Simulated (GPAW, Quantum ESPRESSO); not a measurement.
# Bi2O3 (P-3m1): the O K absorption edge, part 5 of 6

Do two independent programs agree on the O K edge of Bi2O3 (P-3m1)? The same cell and functional are run with XSpectra and with GPAW.

Quantum ESPRESSO 7.5 and GPAW 26.7.0; core-hole supercells, plane-wave PAW LDA.

So far. Step 12 (Ground state of the crystal (GPAW)): The mesh shows a gap of 1.23 eV, so the hole is first treated in a charged cell, without the excited electron. Step 13 (Spectrum without a core hole, O atom 3 (GPAW)): Main maxima below 24 eV (height): 3.5 eV (3.79), 7.4 eV (0.29) and 14.5 eV (1.12). 

## (15) Spectrum with FCH, O atom 3 (GPAW)

Level of this step: X-ray absorption from dipole matrix elements to empty bands, plane-wave PAW LDA (GPAW).

The holes are 6.7 Å apart. The excited electron is left out and a uniform background balances the charge. After the field has converged, empty bands are computed with the density fixed and the dipole matrix elements are summed.

xas.py

```python
import numpy as np
from ase import Atoms
from ase.parallel import parprint, paropen
from gpaw import GPAW, PW, FermiDirac, Mixer, MixerDif, setup_paths
from gpaw.test import gen
setup_paths.insert(0, '.')
gen('O', name='fch1s', xcname='LDA', corehole=(1, 0, 1), write_xml=True)
from gpaw.mpi import world
world.barrier()

atoms = Atoms('Bi6O9',
    cell=[[-5.78028475, 3.33724896, 0],
     [-5.78028475, -3.33724896, 0],
     [3.85352317, 0, 5.92725986]],
    scaled_positions=[[0.41450588, 0.74783922, 0.24351765],
     [0.74783922, 0.08117255, 0.24351765],
     [0.08117255, 0.41450588, 0.24351765],
     [0.25216078, 0.91882745, 0.75648235],
     [0.58549412, 0.25216078, 0.75648235],
     [0.91882745, 0.58549412, 0.75648235],
     [0, 0, 0],
     [0.33333333, 0.33333333, 0],
     [0.66666667, 0.66666667, 0],
     [0.54383957, 0.8771729, 0.63151871],
     [0.8771729, 0.21050624, 0.63151871],
     [0.21050624, 0.54383957, 0.63151871],
     [0.1228271, 0.78949376, 0.36848129],
     [0.45616043, 0.1228271, 0.36848129],
     [0.78949376, 0.45616043, 0.36848129]],
    pbc=True)
atoms.calc = calc = GPAW(legacy_gpaw=True, mode=PW(500, force_complex_dtype=True), xc='LDA', setups={6: 'fch1s'},
    kpts={'size': (4, 4, 4), 'gamma': True}, occupations=FermiDirac(0.02),
    charge=0, mixer=Mixer(0.1, 5, 50), maxiter=150,
    convergence={'density': 0.0001, 'eigenstates': 1e-6}, txt='scf.txt')
energy = atoms.get_potential_energy() + calc.get_reference_energy()
ef = calc.get_fermi_level()
out = dict(energy=energy, fermi=ef, forces=atoms.get_forces().tolist())
parprint(f'all-electron energy {energy:.4f} eV, Fermi level {ef:.4f} eV')
ev = np.array([[calc.get_eigenvalues(k, s) for k in range(len(calc.get_ibz_k_points()))] for s in range(calc.get_number_of_spins())])
out['homo'], out['lumo'], out['counts'] = ev[ev < ef].max(), ev[ev > ef].min(), sorted(set((ev < ef).sum((0, 2)).tolist()))
out['filled'] = (ev[:, 0] < ef).sum(1).tolist()

from ase.units import Ha
from gpaw.xas import dipole_matrix_elements
nb = int(calc.get_number_of_electrons() / 2) + 139
top, nb = nb, nb + 8 + nb // 12
nscf = calc.fixed_density(kpts={'size': (4, 4, 4), 'gamma': True}, nbands=nb,
    convergence={'bands': top, 'eigenstates': 5e-3}, maxiter=60, txt='nscf.txt')
cell = atoms.cell.array
ops = [cell.T @ U.T @ np.linalg.inv(cell.T) for U in nscf.wfs.kd.symmetry.op_scc]
filled = [72]  # bands filled in the ground state, by spin
E = np.arange(-6, 34, 0.1)
fwhm = np.interp(E, [4, 25], [0.9, 3.5])
Y, X, zero, highest = 0, 0, 1e9, 1e9
for spin in range(nscf.get_number_of_spins()):
    wfs = nscf.wfs
    mine = wfs.bd.get_slice()  # this rank's bands
    A = dipole_matrix_elements(wfs.setups[6])
    eps = np.zeros((wfs.kd.nibzkpts, nb))
    d = np.zeros((3, A.shape[1], wfs.kd.nibzkpts, nb), complex)
    for kpt in wfs.kpt_u:
        if kpt.s == spin and 6 in kpt.P_ani:
            eps[kpt.k, mine] = kpt.eps_n * Ha
            d[:, :, kpt.k, mine] = (kpt.weight * wfs.nspins / 2) ** 0.5 * np.inner(A, kpt.P_ani[6])
    world.sum(eps)
    world.sum(d)
    T = np.einsum('amkn,bmkn->abkn', d, d.conj()).real
    T = sum(np.einsum('ai,ijkn,bj->abkn', R, T, R) for R in ops) / len(ops)
    empty = np.ones_like(eps, bool) & (np.arange(nb) >= filled[spin])
    zero, highest = min(zero, eps[empty].min()), min(highest, eps[:, top - 1].min())
    lines = [(eps, T, empty)] if spin == 0 else lines + [(eps, T, empty)]
for eps, T, empty in lines:
    f = np.einsum('aakn->akn', T).reshape(3, -1)
    x = eps.ravel() - zero
    w = np.interp(x, E, fwhm) / 2.35482
    g = np.exp(-0.5 * ((E[:, None] - x) / w) ** 2) / (w * (2 * np.pi) ** 0.5)
    Y = Y + (f * empty.ravel()) @ g.T
    X = X + (f * ~empty.ravel()) @ g.T
out.update(E=E.round(2).tolist(), xas=Y.tolist(), xes=X.tolist(), zero=zero, valid=highest - zero, nk=len(eps), nb=nb)
for i in range(0, len(E), 10):
    parprint(f'{E[i]:7.2f}', *(f'{v:10.3e}' for v in Y[:, i]))
import json
with paropen('out.json', 'w') as f:
    json.dump(out, f)
```

The run is started by

```sh
$ OMP_NUM_THREADS=1 mpirun -n 4 gpaw python xas.py
```

Numbers of over 12 decimals in the logs are rounded to 6 here.

The log of the run:

```text
Input parameters:
  convergence: {density: 0.0001,
                eigenstates: 1e-06}
  kpts: {gamma: True,
         size: (4, 4, 4)}
  maxiter: 150
  mixer: {backend: pulay,
          beta: 0.1,
          method: separate,
          nmaxold: 5,
          weight: 50}
  mode: {ecut: 500.0,
         force_complex_dtype: True,
         name: pw}
  occupations: {fixmagmom: False,
                name: fermi-dirac,
                width: 0.02}
  setups: {6: fch1s}

Initialize ...

[... PAW data sets ...]

Reference energy: -3524930.591938  # eV

Spin-paired calculation

[... convergence settings ...]
Symmetries present (total): 2
  [... symmetry matrices ...]

64 k-points: 4 x 4 x 4 Monkhorst-Pack grid + [1/8,1/8,1/8]
36 k-points in the irreducible part of the Brillouin zone
       k-points in crystal coordinates                weights
   0:     0.00000000    0.00000000    0.00000000          1/64
   1:     0.00000000    0.00000000    0.25000000          2/64
   2:     0.00000000    0.00000000    0.50000000          1/64
   3:     0.00000000    0.25000000   -0.25000000          2/64
   4:     0.00000000    0.25000000    0.00000000          2/64
   5:     0.00000000    0.25000000    0.25000000          2/64
   6:     0.00000000    0.25000000    0.50000000          2/64
   7:     0.00000000    0.50000000    0.00000000          1/64
   8:     0.00000000    0.50000000    0.25000000          2/64
   9:     0.00000000    0.50000000    0.50000000          1/64
          ...
  35:     0.50000000    0.50000000    0.50000000          1/64

Wave functions: Plane wave expansion
  Cutoff energy: 500.000 eV
  Number of coefficients (min, max): 5773, 5827
  Pulay-stress correction: 0.000000 eV/Ang^3 (de/decut=0.000000)
  Using FFTW library
  Wavefunction extrapolation:
    Improved wavefunction reuse through dual PAW basis

Occupation numbers: Fermi-Dirac:
  width: 0.0200  # eV

Eigensolver
   Davidson(niter=2)

Densities:
  Coarse grid: 35*35*40 grid
  Fine grid: 70*70*80 grid
  Total Charge: 1.000000

Density mixing:
  Method: separate
  Backend: pulay
  Linear mixing parameter: 0.1
  old densities: 5
  Width of damping distribution: 1.1
  Damping of long wavelength oscillations: 50

[... Hamiltonian set-up ...]
Number of atoms: 15
Number of atomic orbitals: 90
Number of bands in calculation: 90
Number of valence electrons: 144
Bands to converge: occupied

... initialized

Initializing position-dependent things.

Density initialized from atomic densities
Creating initial wave functions:
  90 bands from LCAO basis set

              Bi   O   Bi

             O   Bi   O
              O    Bi  O

             Bi  O    Bi
        O         O         O

Atomic positions and initial magnetic moments

Positions:
   0 Bi    -5.780285   -1.112416    1.443392    ( 0.0000,  0.0000,  0.0000)
   1 Bi    -3.853523    2.224833    1.443392    ( 0.0000,  0.0000,  0.0000)
   2 Bi    -1.926762   -1.112416    1.443392    ( 0.0000,  0.0000,  0.0000)
   3 Bi    -3.853523   -2.224833    4.483867    ( 0.0000,  0.0000,  0.0000)
   4 Bi    -1.926762    1.112416    4.483867    ( 0.0000,  0.0000,  0.0000)
   5 Bi    -5.780285    1.112416    4.483867    ( 0.0000,  0.0000,  0.0000)
   6 O      0.000000    0.000000    0.000000    ( 0.0000,  0.0000,  0.0000)
[...]
12 O     -3.853523   -2.224833    2.184084    ( 0.0000,  0.0000,  0.0000)
  13 O     -1.926762    1.112416    2.184084    ( 0.0000,  0.0000,  0.0000)
  14 O     -5.780285    1.112416    2.184084    ( 0.0000,  0.0000,  0.0000)

Unit cell:
           periodic     x           y           z      points  spacing
  1. axis:    yes   -5.780285    3.337249    0.000000    35     0.1571
  2. axis:    yes   -5.780285   -3.337249    0.000000    35     0.1571
  3. axis:    yes    3.853523    0.000000    5.927260    40     0.1482

  Lengths:   6.674498   6.674498   7.069798
  Angles:  118.166995 118.166995  60.000000

Effective grid spacing dv^(1/3) = 0.1671

iter:   1  -151.174812
iter:   2  -139.302073   -1.22  -0.93
iter:   3  -127.092397   -0.93  -1.05
iter:   4  -126.361293   -2.23  -1.41
iter:   5  -126.096774   -2.78  -1.51
iter:   6  -125.863854   -2.51  -1.63
iter:   7  -125.820904   -3.49  -2.34
iter:   8  -125.813259c  -4.16  -2.67
iter:   9  -125.812962c  -5.32  -2.75
iter:  10  -125.812834c  -4.64  -2.84
iter:  11  -125.812832c  -5.39  -3.20
iter:  12  -125.812808c  -6.19c -3.26
iter:  13  -125.812792c  -5.69  -3.33
iter:  14  -125.812801c  -6.15c -3.63
iter:  15  -125.812794c  -6.95c -3.87
iter:  16  -125.812783c  -6.85c -3.88
iter:  17  -125.812783c  -8.09c -4.09c

Converged after 17 iterations.

Dipole moment: (0.000000, -0.000000, 0.000000) |e|*Ang

Energy contributions relative to reference atoms: (reference = -3524930.591938)

Kinetic:       +130.821546
Potential:     -143.069094
External:        +0.000000
XC:            -104.266789
Entropy (-ST):   -0.000000
Local:           -9.298447
SIC:             +0.000000
--------------------------
Free energy:   -125.812783
Extrapolated:  -125.812783

Showing only first 2 kpts
 Kpt  Band  Eigenvalues  Occupancy
  0    70      6.43242    2.00000
  0    71      6.56499    2.00000
  0    72      9.29655    0.00000
  0    73     10.24789    0.00000

  1    70      6.43644    2.00000
  1    71      6.50509    2.00000
  1    72      8.79014    0.00000
[...]
Fermi level: 7.36717

Gap: 1.277 eV
Transition (v -> c):
  (s=0, k=33, n=71, [0.50, 0.50, 0.00]) -> (s=0, k=35, n=72, [0.50, 0.50, 0.50])
Direct/indirect transitions are different
Direct gap: 1.623 eV
Transition at: (s=0, k=35, n=71, [0.50, 0.50, 0.50])

Forces in eV/Ang:
  0 Bi    0.02633    1.14689    0.68627
  1 Bi    0.98008   -0.59625    0.68648
  2 Bi   -1.00639   -0.55065    0.68647
  3 Bi   -0.98008    0.59625   -0.68648
  4 Bi   -0.02633   -1.14689   -0.68627
  5 Bi    1.00639    0.55065   -0.68647
  6 O     0.00000    0.00000    0.00000
[...]
12 O     0.21259    0.16413   -0.02180
 13 O    -0.24853    0.10207   -0.02181
 14 O     0.03597   -0.26618   -0.02174
Scalar-relativistic atomic LDA calculation for O (Oxygen, Z=8)
Core hole in 1s state (1s occupation: 1.0)
300 radial gridpoints.
|------------------------------------------------|
|------------------------------------------------|
[... the atom generator's iteration count ...]

Energy contributions:
-------------------------
Kinetic:      +54.046737
XC:            -5.876031
Potential:   -102.458324
-------------------------
Total:        -54.287618

state      eigenvalue         ekin         rmax
-----------------------------------------------
1s^1.0 :   -21.731873    30.611423        0.127
2s^2.0 :    -1.594915     4.066245        0.801
2p^4.0 :    -1.067100     3.825706        0.682
-----------------------------------------------
(units: Bohr and Hartree)

Generating PAW setup
Kinetic energy of the core from tauc = 30.636371
Cutoffs:
rc(s)=1.300
rc(p)=1.130
rc(d)=1.170
rc(vbar)=1.300
rc(comp)=1.260
rc(nct)=1.300

Kinetic energy of the core states: 30.611423
Charge: 1.0
Core electrons: 1.0
Valence electrons: 6.0
Pseudo-core charge: 0.000198
Shape function alpha=6.299
Pseudo-electron charge 5.280306
state    eigenvalue         norm
--------------------------------
2s(2) :    -1.594915     1.065643
*s    :    -0.594915
2p(4) :    -1.067100     0.787205
*p    :    -0.067100
*d    :     0.000000
--------------------------------

Diagonalizing with gridspacing h=0.050

state   all-electron     PAW
-------------------------------
2s:      -1.594915    -1.596334
2p:      -1.067100    -1.073375
*d:                   -0.060686
*f:                   -0.013559
-------------------------------
all-electron energy -3525056.4047 eV, Fermi level 7.3672 eV
[...]
31.00  4.126e-05  4.126e-05  5.171e-05
  32.00  4.446e-05  4.446e-05  4.756e-05
  33.00  4.559e-05  4.560e-05  3.929e-05
```

The O K spectrum, O atom 3, full core hole (charged cell) (energy from the lowest empty level; intensity scaled to a mean of 1 over the first 20 eV; polarised curves are means over the symmetry-equivalent atoms):

```csv
E (eV),isotropic,ε ⊥ c,ε ∥ c
-2.0,0.00,0.00,0.00
-0.5,0.00,0.00,0.00
1.0,0.87,0.77,1.07
2.5,2.63,2.93,2.03
4.0,2.11,1.74,2.87
5.5,0.26,0.25,0.26
7.0,0.18,0.13,0.27
8.5,0.16,0.12,0.25
10.0,0.42,0.35,0.54
11.5,0.92,0.76,1.24
13.0,1.37,1.34,1.43
14.5,1.36,1.66,0.76
16.0,1.05,1.34,0.48
17.5,0.88,0.98,0.67
19.0,0.90,0.76,1.18
20.5,0.98,0.88,1.19
22.0,1.00,0.99,1.03
23.5,1.09,1.03,1.22
25.0,1.03,0.94,1.20
26.5,0.67,0.66,0.71
28.0,0.54,0.55,0.52
29.5,0.64,0.60,0.72
31.0,0.74,0.68,0.86
```

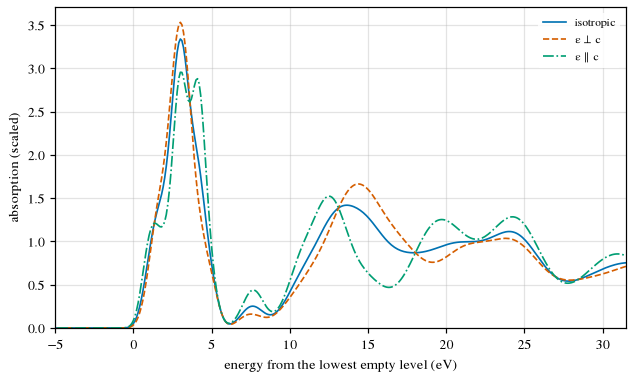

The O K edge, O atom 3, full core hole (charged cell): main maxima at 3.0, 7.6 and 13.6 eV.

Main maxima below 24 eV (height): 3.0 eV (3.34), 7.6 eV (0.25) and 13.6 eV (1.42). 

The hole costs E(hole) − E(ground) = 524.71 eV, and the lowest empty level of the hole cell on the spectrum's mesh lies at 8.09 eV, which puts the zero at 532.80 eV. With the free-atom term of -8.83 eV for this edge, the photon energy is 523.97 eV.

## (16) Excitation energy, O atom 3 (GPAW)

With the excited electron kept in the cell the system stays neutral, and the energy difference is an excitation energy by itself. In a small cell that electron takes up a good share of the lowest empty band, or all of one, which shifts the value from the true onset.

Changed against the first core-hole run: core hole to XCH, with the smearing that suits a partly filled band.

scf.py

```python
import numpy as np
from ase import Atoms
from ase.parallel import parprint, paropen
from gpaw import GPAW, PW, FermiDirac, Mixer, MixerDif, setup_paths
from gpaw.test import gen
setup_paths.insert(0, '.')
gen('O', name='fch1s', xcname='LDA', corehole=(1, 0, 1), write_xml=True)
from gpaw.mpi import world
world.barrier()

atoms = Atoms('Bi6O9',
    cell=[[-5.78028475, 3.33724896, 0],
     [-5.78028475, -3.33724896, 0],
     [3.85352317, 0, 5.92725986]],
    scaled_positions=[[0.41450588, 0.74783922, 0.24351765],
     [0.74783922, 0.08117255, 0.24351765],
     [0.08117255, 0.41450588, 0.24351765],
     [0.25216078, 0.91882745, 0.75648235],
     [0.58549412, 0.25216078, 0.75648235],
     [0.91882745, 0.58549412, 0.75648235],
     [0, 0, 0],
     [0.33333333, 0.33333333, 0],
     [0.66666667, 0.66666667, 0],
     [0.54383957, 0.8771729, 0.63151871],
     [0.8771729, 0.21050624, 0.63151871],
     [0.21050624, 0.54383957, 0.63151871],
     [0.1228271, 0.78949376, 0.36848129],
     [0.45616043, 0.1228271, 0.36848129],
     [0.78949376, 0.45616043, 0.36848129]],
    pbc=True)
atoms.calc = calc = GPAW(legacy_gpaw=True, mode=PW(500, force_complex_dtype=True), xc='LDA', setups={6: 'fch1s'},
    kpts={'size': (4, 4, 4), 'gamma': True}, occupations=FermiDirac(0.04),
    charge=-1, mixer=Mixer(0.1, 5, 50), maxiter=150,
    convergence={'density': 0.0001, 'eigenstates': 1e-6}, txt='scf.txt')
energy = atoms.get_potential_energy() + calc.get_reference_energy()
ef = calc.get_fermi_level()
out = dict(energy=energy, fermi=ef, forces=atoms.get_forces().tolist())
parprint(f'all-electron energy {energy:.4f} eV, Fermi level {ef:.4f} eV')
ev = np.array([[calc.get_eigenvalues(k, s) for k in range(len(calc.get_ibz_k_points()))] for s in range(calc.get_number_of_spins())])
out['homo'], out['lumo'], out['counts'] = ev[ev < ef].max(), ev[ev > ef].min(), sorted(set((ev < ef).sum((0, 2)).tolist()))
out['filled'] = (ev[:, 0] < ef).sum(1).tolist()
import json
with paropen('out.json', 'w') as f:
    json.dump(out, f)
```

The run is started by

```sh
$ OMP_NUM_THREADS=1 mpirun -n 4 gpaw python scf.py
```

The log of the run:

```text
Input parameters:
  charge: -1
  convergence: {density: 0.0001,
                eigenstates: 1e-06}
  kpts: {gamma: True,
         size: (4, 4, 4)}
  maxiter: 150
  mixer: {backend: pulay,
          beta: 0.1,
          method: separate,
          nmaxold: 5,
          weight: 50}
  mode: {ecut: 500.0,
         force_complex_dtype: True,
         name: pw}
  occupations: {fixmagmom: False,
[...]
2s(2) :    -1.594915     1.065643
*s    :    -0.594915
2p(4) :    -1.067100     0.787205
*p    :    -0.067100
*d    :     0.000000
--------------------------------

Diagonalizing with gridspacing h=0.050

state   all-electron     PAW
-------------------------------
2s:      -1.594915    -1.596334
2p:      -1.067100    -1.073375
*d:                   -0.060686
*f:                   -0.013559
-------------------------------
all-electron energy -3525047.7853 eV, Fermi level 8.7763 eV
[key lines of the parts left out:]
Converged after 16 iterations.
Dipole moment: (0.000000, -0.000000, 0.000000) |e|*Ang
Free energy:   -117.202986
Fermi level: 8.77633
```

The total-energy difference is 533.33 eV. With the free-atom term of -8.83 eV for this edge, the photon energy is 524.50 eV.

(Part 5 of 6 ends here.)

[Banner, clock and machine lines of the logs are left out without a mark of their own.]

[Logs are printed without paths, hosts, clocks, repeated set-up lines and the standing remarks that a program may print on its own settings, such as how far it seeks lower states.]

[Hosts, paths, dates, database ids (printed as entryN), source tags and the programs' standing remarks are cut or masked in the printed files.]

[Lists of maxima count a maximum above −3 eV only where it reaches 4 % of the highest in the window and stands out from its surroundings by 2 % of it (1.5 % where it reaches 55 %); shoulders and weaker maxima are passed over, and of the rest the first, up to two pre-edge ones and the few strongest are named.]
